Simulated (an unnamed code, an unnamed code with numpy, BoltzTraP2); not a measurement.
## GaN: Seebeck coefficient, 600 K against p-type doping, fitted and tested on a withheld row

System: GaN, 1 Ga and 1 N in the cell, space group F-43m. Cell as run: a = 3.150, b = 3.150, c = 3.150 Å, angles 60.0, 60.0, 60.0°, 2 atoms. From the study “Carriers in GaN”.

Method: DFT LDA, scalar-relativistic, plane waves, PAW (unnamed code). Settings shared by all rows: cutoff 420 eV. The valence top is 3-fold degenerate, so holes have several branches whose masses depend on direction. Spin–orbit coupling, left out here, would split a branch off, which lowers the hole density of states and the p-type Seebeck coefficient. Semilocal functionals usually give gaps that are too small, and light masses that are too light along with them. Spin–orbit coupling is left out, which can shift and split bands of the heavier elements.

Boltzmann transport in rigid bands with a constant relaxation time, without phonon drag. Mean of the diagonal.

Computed values, one withheld:

```
p-type doping (cm⁻³)  Seebeck coefficient, 600 K (μV/K)
            1.000e17                              915.6
            1.000e18                              717.2
            3.000e18                              622.6
            1.000e19                              518.9
            3.000e19                                  ?
            1.000e20                              322.1
            3.000e20                              231.3
            1.000e21                              140.9
```

**Question.** Fit the rows given and predict the Seebeck coefficient, 600 K at p-type doping = 3.000e19 cm⁻³.

**Law.** For a non-degenerate semiconductor the Seebeck coefficient moves by (k/e) ln 10 = 198 μV/K for each decade of carriers, a straight line in log10 n. Only rows with |S| over 200 μV/K (a picked bound, near the onset of degeneracy) and past any maximum of |S| are used. In symbols, S = c0 + c1 log10 n, with Seebeck coefficient, 600 K in μV/K.

**Fit.** Least squares on 6 rows: the means are 18.8257 for log10 n and 554.617 for the value; the sums about the means are Sxx = 8.27271 and Sxy = -1630.16. So c1 = Sxy/Sxx = -197.053 and c0 = 554.617 − c1 × 18.8257 = 4264.27.

```
p-type doping (cm⁻³)  log10 n  computed     fit  computed − fit
            1.000e17       17     915.6  914.37            1.23
            1.000e18       18     717.2  717.32           -0.12
            3.000e18   18.477     622.6  623.32           -0.72
            1.000e19       19     518.9  520.26           -1.36
            1.000e20       20     322.1  323.21           -1.11
            3.000e20   20.477     231.3  229.22            2.08
```

The slope is -197 μV/K a decade, 99 % of the non-degenerate 198.

**Prediction.** At p-type doping = 3.000e19 cm⁻³, log10 n = 19.477, so the law predicts 426.27 μV/K. The computed value is 424.6 μV/K, 1.67 below the prediction (0.4 % of it). The row lies between fitted rows, so this is an interpolation. The miss is 1.3 times the rms residual of the fit, 1.26.

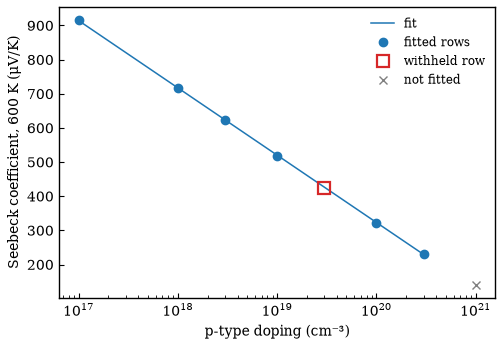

The rows, the fitted law and the withheld row.

Measured cost of this study's runs, whether or not they are used above (unnamed code, LDA, GaN, 2 atoms, cutoff 420 eV), all on 2 threads of Arm Neoverse V1, shared host:

| run | k-mesh | dense mesh | runs | wall time |
| --- | --- | --- | --- | --- |
| SCF | 8×8×8 | – | 1 | 0.7 s |
| cell relaxation | 10×10×10 | – | 2 | 2.2 to 8 s each |
| SCF | 10×10×10 | – | 1 | 1 s |
| SCF, dense-mesh levels and bands, from a saved state | 10×10×10 | 24×24×24 | 1 | 7.1 s |
| SCF and states at listed k-points, from a saved state | 10×10×10 | – | 1 | 2.7 s |

[Launcher and loader lines and one remark on files are left out of these logs.]

[Logs are printed without paths, hosts, clocks, repeated set-up lines and the standing remarks that a program may print on its own settings, such as how far it seeks lower states.]

[Hosts, paths, dates, database ids (printed as entryN), source tags and the programs' standing remarks are cut or masked in the printed files.]
